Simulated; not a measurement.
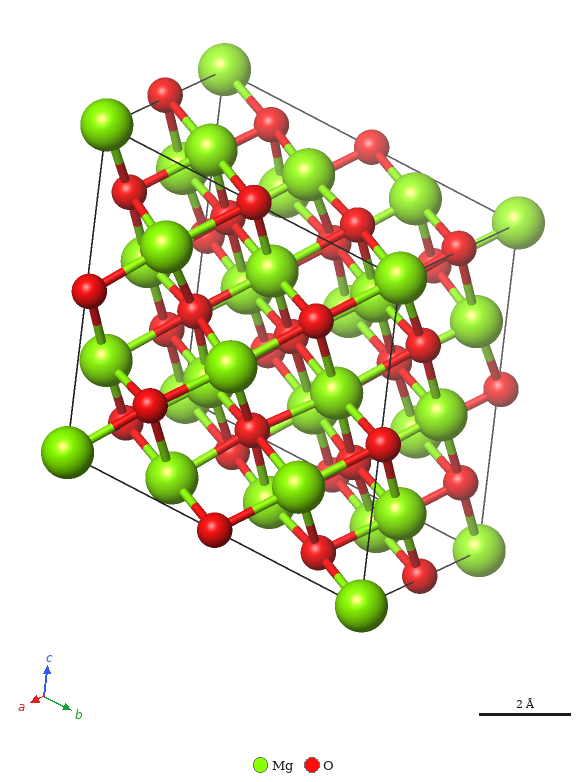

**Figure 1.** The starting structure (ball-and-stick view of the cell of the calculation, seen slightly off an axis).

# MgO: geometry relaxation (part 1 of 2)

System: MgO (32 atoms in the cell).
Method: DFT PBE, scalar-relativistic, plane waves, PAW, no spin polarisation.

The structure derives from a Materials Project entry. It belongs to a series of runs on one base structure; here: the perfect supercell shaken and relaxed.

**The program's output**
```
Engine: dft, aarch64-unknown-linux-gnu
Pseudopotentials: kind: paw
Pseudopotential: Mg, paw, valence charge 10, recommended cutoff 420 eV (normal), Mg.paw
Pseudopotential: O, paw, valence charge 6, recommended cutoff 420 eV (normal), O.paw
Functional definition: PBE
  parameter kappa = 0.804
  parameter beta = 0.06672455060314922
  exchange = pbe_x(kappa = kappa, mu = beta*pi^2/3)
  correlation = pbe_c(beta = beta)
Crystal: 32 atoms, lattice volume = 307.841 Å³
Basis set: ecut = 420 eV, 6051 PW (Γ), exchange–correlation on 100×100×100 points (8 copies of the dense FFT grid, shifted against one another)
Bands: 160, of which v1, the nominal top of the filled ones, is band 128 counted from 1 (127 counted from 0)
Symmetry: 1 space group operations
Space group: P1 (ITA 1), of the structure as read, at distance tolerance 6.8e-5 Å
k-points: 4 of 8 (time reversal used)
Non-local potential: Mg, projectors of the file, l = 0: 3, l = 1: 2, l = 2: 1
Non-local potential: O, projectors of the file, l = 0: 2, l = 1: 2, l = 2: 1
PAW form: soft (Blöchl's): semilocal exchange-correlation on the pseudo side does not see the compensation charge
PAW one-centre angular grid: Mg, 110 points (default); XC on 64 Gauss nodes
PAW one-centre angular grid: O, 110 points (default); XC on 64 Gauss nodes
Initial density: superposition of atomic densities (neutral atoms: chi_scale 0, normalization atom), corrected by the library's trained network
Initial wavefunctions: pseudopotential atomic-orbital guess
Functional: x = pbe(κ = 0.804, μ = 0.2195149727645171), c = pbe(β = 0.06672455060314922)
SCF iter   1: F=—  HF=-39905.317487 eV  |F-HF|=—  |Δ(HF+E_count)|=         —  Δρ=6.72e-4  dr2=7.39e-4  ethr=1.77e-3  ⟨swp⟩=6.0  Hψ=2655  notcnv=0  defer=16
preconditioner: auto → Resta (q_TF=auto, 2.646 Å⁻¹)  ε∞=3.4  [insulator: Δε(μ)=5.651 eV  Ē_g=15.554 eV  σ=0.020 eV  W_gap=1.00  n_scr=86 (ndim 8)  ℏωp=23.9 eV  f_vac=0.000  D(μ)=0.00/eV (n_scr^D=0)  ε∞_Penn≈3.4]
SCF iter   2: F=—  HF=-39905.317291 eV  |F-HF|=—  |Δ(HF+E_count)|=   1.97e-4  Δρ=3.46e-4  dr2=2.29e-4  ethr=2.89e-7  ⟨swp⟩=2.2  Hψ=1264  notcnv=0  defer=92
SCF iter   3: F=—  HF=-39905.317927 eV  |F-HF|=—  |Δ(HF+E_count)|=   6.37e-4  Δρ=9.13e-5  dr2=2.83e-5  ethr=8.94e-8  ⟨swp⟩=2.0  Hψ=811  notcnv=0  defer=92
iter 4 did not close the SCF: its close was put off for the readings that it lacked (scf_convergence_deferred on its scf_iter line)
SCF iter   4: F=-39905.317929 eV  HF=-39905.317929 eV  |F-HF|=5.79e-7  |Δ(HF+E_count)|=   2.13e-6  Δρ=2.83e-5  dr2=3.18e-6  ethr=1.11e-8  ⟨swp⟩=2.0  Hψ=995  notcnv=0  defer=92
iter 5 did not close the SCF: its close was put off for the readings that it lacked (scf_convergence_deferred on its scf_iter line)
SCF iter   5: F=-39905.317930 eV  HF=-39905.317930 eV  |F-HF|=4.86e-8  |Δ(HF+E_count)|=   4.94e-7  Δρ=5.86e-6  dr2=1.15e-7  ethr=1.24e-9  ⟨swp⟩=2.0  Hψ=995  notcnv=0  defer=92
SCF iter   6: F=-39905.317930 eV  HF=-39905.317930 eV  |F-HF|=1.71e-9  |Δ(HF+E_count)|=   7.57e-8  Δρ=1.49e-6  dr2=5.59e-9  ethr=4.51e-11  ⟨swp⟩=8.0  Hψ=2806  notcnv=0
SCF 1 converged in 6 iterations: F = -39905.317930 eV  dr2 = 5.59e-9
  greatest PAW one-centre occupation: 1.000 electrons in one spin orbital (limit 2), on the Mg atom at site 0 (counted from 0), in its partial waves of l = 0
relax step   1: F+E_penalty+E_count = -39905.31792995 eV  Δ(F+E_penalty+E_count) = +0.000e0 eV  max|allowed force component| = 1.820e0 eV/Å  Δτ_max = 0.0000 Å  (6 SCF iters, dr2 threshold 2.25e-5 eV, accepted)
Initial density: handed on by an earlier stage of this run
Initial wavefunctions: those handed on with the density
iter 1 solved again at ethr=2.70e-5 eV; its pass at ethr=3.10e-3 eV (dr2=6.90e-2 eV) is discarded
SCF iter   1: F=—  HF=-39905.925856 eV  |F-HF|=—  |Δ(HF+E_count)|=         —  Δρ=7.22e-3  dr2=6.99e-2  ethr=2.70e-5  ⟨swp⟩=2.0  Hψ=2092  notcnv=0  defer=97
preconditioner: auto → Resta (q_TF=auto, 2.646 Å⁻¹)  ε∞=3.4  [insulator: Δε(μ)=5.860 eV  Ē_g=15.602 eV  σ=0.020 eV  W_gap=1.00  n_scr=86 (ndim 8)  ℏωp=23.9 eV  f_vac=0.000  D(μ)=0.00/eV (n_scr^D=0)  ε∞_Penn≈3.4]
SCF iter   2: F=—  HF=-39905.921705 eV  |F-HF|=—  |Δ(HF+E_count)|=   4.15e-3  Δρ=3.91e-3  dr2=2.10e-2  ethr=2.70e-5  ⟨swp⟩=2.0  Hψ=574  notcnv=0  defer=97
SCF iter   3: F=—  HF=-39905.922651 eV  |F-HF|=—  |Δ(HF+E_count)|=   9.46e-4  Δρ=7.81e-4  dr2=1.37e-3  ethr=8.22e-6  ⟨swp⟩=2.0  Hψ=1058  notcnv=0  defer=97
SCF iter   4: F=—  HF=-39905.922445 eV  |F-HF|=—  |Δ(HF+E_count)|=   2.06e-4  Δρ=2.22e-4  dr2=1.10e-4  ethr=5.36e-7  ⟨swp⟩=2.0  Hψ=798  notcnv=0  defer=97
SCF iter   5: F=-39905.922463 eV  HF=-39905.922465 eV  |F-HF|=1.84e-6  |Δ(HF+E_count)|=   1.94e-5  Δρ=4.71e-5  dr2=5.73e-6  ethr=3.91e-8  ⟨swp⟩=8.0  Hψ=2805  notcnv=0
SCF 2 converged in 5 iterations: F = -39905.922463 eV  dr2 = 5.73e-6
relax step   2: F+E_penalty+E_count = -39905.92246272 eV  Δ(F+E_penalty+E_count) = -6.045e-1 eV  max|allowed force component| = 8.122e-1 eV/Å  Δτ_max = 0.0835 Å  (5 SCF iters, dr2 threshold 1.00e-4 eV, accepted)
SCF iter   1: F=—  HF=-39906.273699 eV  |F-HF|=—  |Δ(HF+E_count)|=         —  Δρ=8.60e-3  dr2=1.75e-1  ethr=2.86e-4  ⟨swp⟩=5.0  Hψ=1296  notcnv=0  defer=97
preconditioner: auto → Resta (q_TF=auto, 2.646 Å⁻¹)  ε∞=3.4  [insulator: Δε(μ)=5.888 eV  Ē_g=15.614 eV  σ=0.020 eV  W_gap=1.00  n_scr=86 (ndim 8)  ℏωp=23.9 eV  f_vac=0.000  D(μ)=0.00/eV (n_scr^D=0)  ε∞_Penn≈3.4]
SCF iter   2: F=—  HF=-39906.238569 eV  |F-HF|=—  |Δ(HF+E_count)|=   3.51e-2  Δρ=4.70e-3  dr2=5.39e-2  ethr=6.82e-5  ⟨swp⟩=2.0  Hψ=767  notcnv=0  defer=97
SCF iter   3: F=—  HF=-39906.226550 eV  |F-HF|=—  |Δ(HF+E_count)|=   1.20e-2  Δρ=1.38e-3  dr2=4.34e-3  ethr=2.11e-5  ⟨swp⟩=2.2  Hψ=1023  notcnv=0  defer=97
SCF iter   4: F=—  HF=-39906.225492 eV  |F-HF|=—  |Δ(HF+E_count)|=   1.06e-3  Δρ=3.47e-4  dr2=1.65e-4  ethr=1.70e-6  ⟨swp⟩=2.0  Hψ=810  notcnv=0  defer=97
SCF iter   5: F=-39906.225559 eV  HF=-39906.225562 eV  |F-HF|=2.96e-6  |Δ(HF+E_count)|=   6.95e-5  Δρ=6.14e-5  dr2=8.74e-6  ethr=1.61e-8  ⟨swp⟩=10.0  Hψ=2922  notcnv=0
SCF 3 converged in 5 iterations: F = -39906.225559 eV  dr2 = 8.74e-6
  greatest PAW one-centre occupation: 1.000 electrons in one spin orbital (limit 2), on the Mg atom at site 4 (counted from 0), in its partial waves of l = 0
relax step   3: F+E_penalty+E_count = -39906.22555897 eV  Δ(F+E_penalty+E_count) = -3.031e-1 eV  max|allowed force component| = 8.720e-3 eV/Å  Δτ_max = 0.0745 Å  (5 SCF iters, dr2 threshold 4.12e-5 eV, accepted)
iter 1 solved again at ethr=3.39e-9 eV; its pass at ethr=3.10e-3 eV (dr2=8.67e-6 eV) is discarded
SCF iter   1: F=—  HF=-39906.225523 eV  |F-HF|=—  |Δ(HF+E_count)|=         —  Δρ=6.10e-5  dr2=8.66e-6  ethr=3.39e-9  ⟨swp⟩=1.0  Hψ=1504  notcnv=0
preconditioner: auto → Resta (q_TF=auto, 2.646 Å⁻¹)  ε∞=3.4  [insulator: Δε(μ)=5.895 eV  Ē_g=15.617 eV  σ=0.020 eV  W_gap=1.00  n_scr=86 (ndim 8)  ℏωp=23.9 eV  f_vac=0.000  D(μ)=0.00/eV (n_scr^D=0)  ε∞_Penn≈3.4]
SCF iter   2: F=—  HF=-39906.225562 eV  |F-HF|=—  |Δ(HF+E_count)|=   3.84e-5  Δρ=2.54e-5  dr2=1.80e-6  ethr=3.38e-9  ⟨swp⟩=2.0  Hψ=765  notcnv=0
SCF iter   3: F=—  HF=-39906.225562 eV  |F-HF|=—  |Δ(HF+E_count)|=   4.99e-7  Δρ=1.39e-5  dr2=5.64e-7  ethr=7.03e-10  ⟨swp⟩=2.2  Hψ=792  notcnv=0
SCF iter   4: F=-39906.225562 eV  HF=-39906.225562 eV  |F-HF|=2.42e-8  |Δ(HF+E_count)|=   2.49e-7  Δρ=3.90e-6  dr2=3.34e-8  ethr=3.91e-11  ⟨swp⟩=4.0  Hψ=2387  notcnv=0
SCF 4 converged in 4 iterations: F = -39906.225562 eV  dr2 = 3.34e-8
  greatest PAW one-centre occupation: 1.000 electrons in one spin orbital (limit 2), on the Mg atom at site 14 (counted from 0), in its partial waves of l = 0
relax step   4: F+E_penalty+E_count = -39906.22556229 eV  Δ(F+E_penalty+E_count) = -3.318e-6 eV  max|allowed force component| = 8.490e-3 eV/Å  Δτ_max = 0.0000 Å  (4 SCF iters, accepted)
```

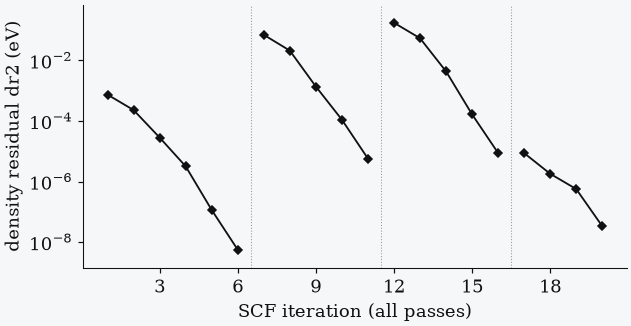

**Figure 2.** Convergence of the self-consistent field: density residual dr2 against the SCF iteration. The dotted lines part the SCF passes of the relaxation: geometry steps, rejected trials and re-solves on a re-selected basis. The passes take 6, 5, 5 and 4 iterations.

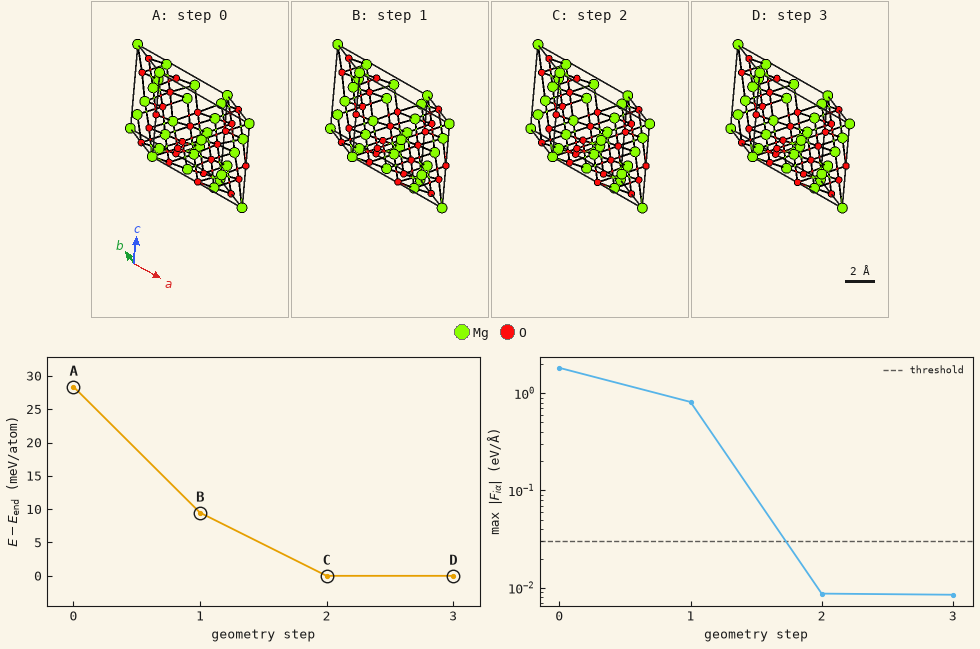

**Figure 3.** Frames of the relaxation (ball-and-stick view of the cell of the calculation, seen slightly off an axis) above the curves, on which the letters mark them (the first geometry is step 0 here and step 1 in the log).

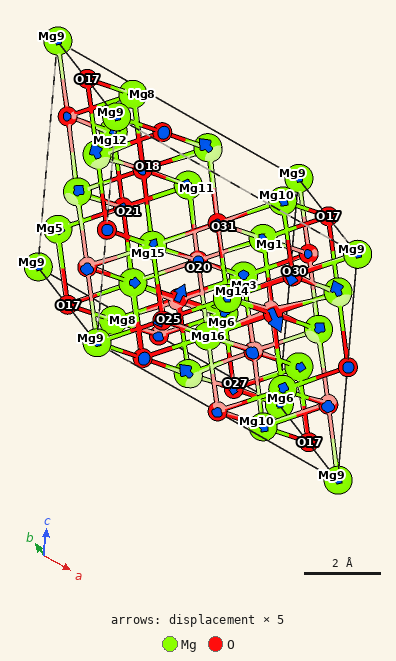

**Figure 4.** Start (faint) and end (solid) with the displacements as blue arrows, magnified 5 times (ball-and-stick view of the cell of the calculation, seen slightly off an axis). O32 moves most: 0.14 Å. By element the largest moves are O 0.14 Å, Mg 0.10 Å. The lattice vectors keep their values. Among the contacts that change: Mg6–O32 2.302 → 2.128 Å, Mg1–O32 1.955 → 2.125 Å, Mg13–O22 2.007 → 2.126 Å, Mg12–O29 2.237 → 2.128 Å. Among the angles that change: O29–Mg13–O32 170.1° → 179.9°, Mg13–O32–Mg16 170.2° → 179.9°, Mg2–O32–Mg14 171.7° → 179.9°. The space group (tolerance 0.01 Å) goes from P1 (No. 1) to Fm-3m (No. 225). Over 3 geometry steps the energy falls by 28.4 meV per atom. Largest force component: 1.8 eV/Å at the start, 0.0085 eV/Å at the end. (Atoms are counted from 1 in the order of the input.)

```
SCF converged after 4 iterations
Free energy (F): -39906.225562 eV
Harris-Foulkes:  -39906.225562 eV  (|F-HF|=2.42e-8)
Internal energy: -39906.225562 eV  (E = F + TS)
E sigma→0 (E₀):  -39906.225562 eV
Fermi energy:    10.499638 eV
--- Per-component energies (eV) ---
  E_band       = -4778.091255
  E_kinetic    = 4080.186020
  E_local      = -25934.381283  (includes V_loc(G=0)·N_el)
  E_nonlocal   = 2284.020753
  E_hartree    = 8975.044003
  E_xc         = -1680.415243
  E_vxc        = -2153.126458  (∫ρ·V_xc dr)
  E_paw        = -7202.263996  (= ΣΔE_a)
  E_vpaw       = -1004.911564  (= ΣTr[D̂ρ^β])
  E_aug_tail   = 0.039537  (compensation charges beyond the density's cutoff)
  E_ewald      = -20428.455354
  E_smearing   = -0.000000  (= −TS)
  E_closure    = 0.000000  (closes the sum)
  Σ components = -39906.225562   (vs F -39906.225562, Δ=0.00e0)
--- Forces (eV/Å), atoms counted from 1 ---
  atom   1  Mg    -0.00225080     0.00430147     0.00004005
  atom   2  Mg    -0.00588080     0.00683824     0.00006014
  atom   3  Mg    -0.00157417     0.00849293    -0.00217604
  atom   4  Mg    -0.00600834     0.00405845     0.00254441
  atom   5  Mg    -0.00444329    -0.00167054    -0.00179902
  atom   6  Mg    -0.00195312     0.00416025    -0.00267047
  atom   7  Mg     0.00325314     0.00765608    -0.00588308
  atom   8  Mg    -0.00114957     0.00391624    -0.00212596
  atom   9  Mg    -0.00187081    -0.00156711     0.00384507
  atom  10  Mg     0.00022210     0.00471696     0.00186208
  atom  11  Mg     0.00260510     0.00202385    -0.00366851
  atom  12  Mg    -0.00284450     0.00776471    -0.00293568
  atom  13  Mg    -0.00317270     0.00711742     0.00079941
  atom  14  Mg    -0.00162488    -0.00191395    -0.00004716
  atom  15  Mg    -0.00027710     0.00714618     0.00079260
  atom  16  Mg    -0.00182441     0.00336474    -0.00473395
  atom  17  O      0.00126810    -0.00377912    -0.00301481
  atom  18  O      0.00008357    -0.00460459     0.00277844
  atom  19  O      0.00728157     0.00064371     0.00466367
  atom  20  O      0.00366936    -0.00266626     0.00470652
  atom  21  O      0.00026026    -0.00618502     0.00058567
  atom  22  O     -0.00182525    -0.00469130    -0.00371577
  atom  23  O      0.00318109    -0.00018442     0.00432252
  atom  24  O     -0.00249057    -0.00084835    -0.00133495
  atom  25  O      0.00406239    -0.00497152    -0.00073831
  atom  26  O      0.00052981    -0.00470652     0.00257409
  atom  27  O      0.00010891    -0.00112939     0.00218982
  atom  28  O      0.00583308    -0.00555777     0.00105530
  atom  29  O      0.00471798    -0.00634828     0.00146897
  atom  30  O      0.00198903    -0.00841804     0.00215970
  atom  31  O     -0.00205977    -0.00666235    -0.00086287
  atom  32  O      0.00213631    -0.00620264    -0.00076258
  max |Σ_I F_I| component: 9.41e-5 eV/Å
--- Band table (eV) ---
  k-point 0: bands = ["-64.6234", "-64.6225", "-64.6223", "-64.6217", "-64.6191", "-64.6183", "-64.6180", "-64.6177", "-64.6176", "-64.6172", "-64.6172", "-64.6169", "-64.6166", "-64.6163", "-64.6162", "-64.6158", "-31.4119", "-31.4116", "-31.4114", "-31.4111", "-31.4111", "-31.4110", "-31.4109", "-31.4107", "-31.4107", "-31.4105", "-31.4104", "-31.4100", "-31.3891", "-31.3890", "-31.3889", "-31.3886", "-31.3781", "-31.3780", "-31.3779", "-31.3778", "-31.3777", "-31.3777", "-31.3776", "-31.3775", "-31.3774", "-31.3773", "-31.3772", "-31.3768", "-31.3680", "-31.3679", "-31.3677", "-31.3676", "-31.3674", "-31.3672", "-31.3671", "-31.3670", "-31.3669", "-31.3668", "-31.3666", "-31.3664", "-31.3550", "-31.3548", "-31.3545", "-31.3544", "-31.3543", "-31.3542", "-31.3539", "-31.3537", "-8.7599", "-8.7592", "-8.7584", "-8.7578", "-7.9935", "-7.9933", "-7.9929", "-7.9926", "-7.9921", "-7.9918", "-7.9915", "-7.9911", "-7.9906", "-7.9904", "-7.9902", "-7.9896", "4.0811", "4.0816", "4.0820", "4.0821", "4.0824", "4.0826", "4.0827", "4.0828", "4.0832", "4.0833", "4.0836", "4.0841", "5.1769", "5.1771", "5.1773", "5.1774", "5.9326", "5.9327", "5.9330", "5.9332", "5.9333", "5.9335", "5.9337", "5.9338", "5.9340", "5.9343", "5.9345", "5.9347", "6.7971", "6.7974", "6.7977", "6.7980", "6.7981", "6.7983", "6.7986", "6.7987", "6.7989", "6.7990", "6.7994", "6.7995", "7.4511", "7.4515", "7.4516", "7.4520", "7.4521", "7.4525", "7.4529", "7.4531", "14.6111", "14.6122", "14.6126", "14.6133", "17.2831", "17.2835", "17.2842", "17.2844", "17.2846", "17.2848", "17.2852", "17.2856", "17.2857", "17.2860", "17.2862", "17.2874", "19.1031", "19.1037", "19.1039", "19.1046", "19.1051", "19.1056", "19.1060", "19.1062", "19.1065", "19.1070", "19.1076", "19.1081", "20.1731", "20.1734", "20.1739", "20.1742"]
  k-point 1: bands = ["-64.6248", "-64.6214", "-64.6207", "-64.6203", "-64.6202", "-64.6192", "-64.6186", "-64.6185", "-64.6181", "-64.6176", "-64.6171", "-64.6168", "-64.6164", "-64.6162", "-64.6156", "-64.6153", "-31.4180", "-31.4180", "-31.4180", "-31.4180", "-31.4097", "-31.4097", "-31.4071", "-31.4030", "-31.4029", "-31.4027", "-31.4025", "-31.3944", "-31.3944", "-31.3943", "-31.3942", "-31.3910", "-31.3910", "-31.3910", "-31.3909", "-31.3819", "-31.3819", "-31.3771", "-31.3770", "-31.3725", "-31.3725", "-31.3684", "-31.3684", "-31.3682", "-31.3681", "-31.3680", "-31.3678", "-31.3677", "-31.3676", "-31.3664", "-31.3664", "-31.3663", "-31.3662", "-31.3611", "-31.3589", "-31.3587", "-31.3585", "-31.3584", "-31.3583", "-31.3582", "-31.3581", "-31.3579", "-31.3541", "-31.3541", "-9.1211", "-8.4720", "-8.4714", "-8.4713", "-8.4708", "-8.1277", "-8.1275", "-8.1275", "-8.1275", "-8.0911", "-7.9082", "-7.9077", "-7.9077", "-7.9072", "-7.8475", "-7.8474", "3.7205", "3.7206", "3.7207", "3.7207", "4.1313", "4.1313", "4.1765", "4.5009", "4.5014", "4.5014", "4.5018", "4.8357", "4.8359", "4.8360", "4.8362", "5.1821", "5.1823", "5.1825", "5.1829", "5.9492", "5.9492", "6.2637", "6.2637", "6.6139", "6.6141", "6.6142", "6.6144", "6.6376", "6.6380", "6.6381", "6.6382", "6.6390", "6.6393", "6.6698", "6.6699", "6.6701", "6.6704", "6.7536", "7.1555", "7.1556", "7.1557", "7.1557", "7.1877", "7.1880", "7.1881", "7.1885", "7.5521", "7.5521", "13.4472", "15.9878", "15.9884", "15.9889", "15.9894", "16.1533", "16.1535", "16.1536", "16.1539", "17.1596", "17.3858", "17.7080", "17.7080", "18.2997", "18.3002", "18.3008", "18.3013", "18.3195", "18.3195", "19.1538", "19.1543", "19.1546", "19.1548", "19.3129", "19.3135", "19.3139", "19.3144", "19.8127", "19.8128", "19.8131", "19.8132", "20.1660"]
```

Cost: the PBE relaxation behind this (32 atoms in its input) needed 13 s of wall time on 8 threads of Arm Neoverse V2, with a peak memory of 1.1 GiB. Launch command: `dft run input.yaml --threads 8 --pin off --max-ram 16384MiB --backend cpu --events-out ev --progress --plain --runs-dir out`. The host was shared, so the time is rough. The program was a development build.
